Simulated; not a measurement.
# Band structure of BaS

BaS in the cubic space group Fm3̄m, a = 6.388 Å. The bands below were computed with LDA (a plane-wave cutoff of 420 eV and 8 × 8 × 8 k-points). Zero is the top of the valence band.

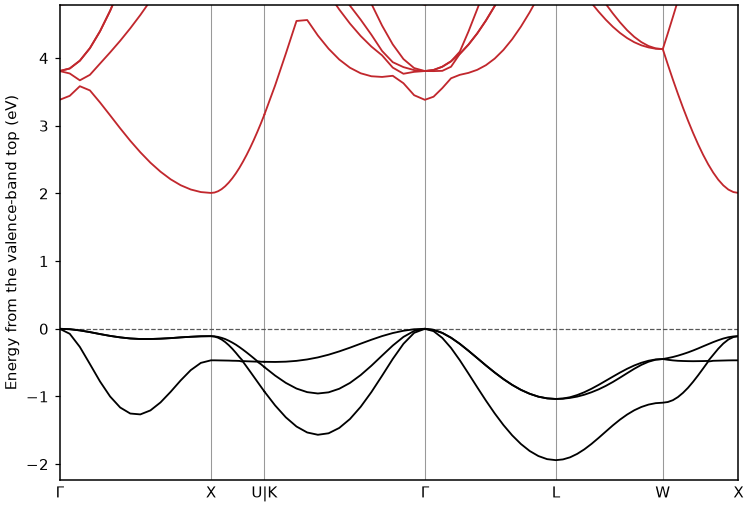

## Exercises

1. Where on the path does the valence band peak?
2. Where does the lowest empty state lie?
3. Is the gap on this path direct, and how large is it?

## Answers

1. At Γ.
2. At X.
3. Indirect, 2.01 eV; the smallest vertical gap is 2.12 eV.

LDA as a rule gives too small a gap, so the measured one is probably larger. The run leaves out spin–orbit coupling, which splits some of these bands by up to a few tenths of an eV.

Run time: 2.1 s on 4 threads of Intel Xeon at 2.60GHz (Ice Lake), shared host (SCF, bands and DOS, LDA, BaS, 2 atoms, k-mesh 8×8×8, cutoff 420 eV, dense mesh 14×14×14).
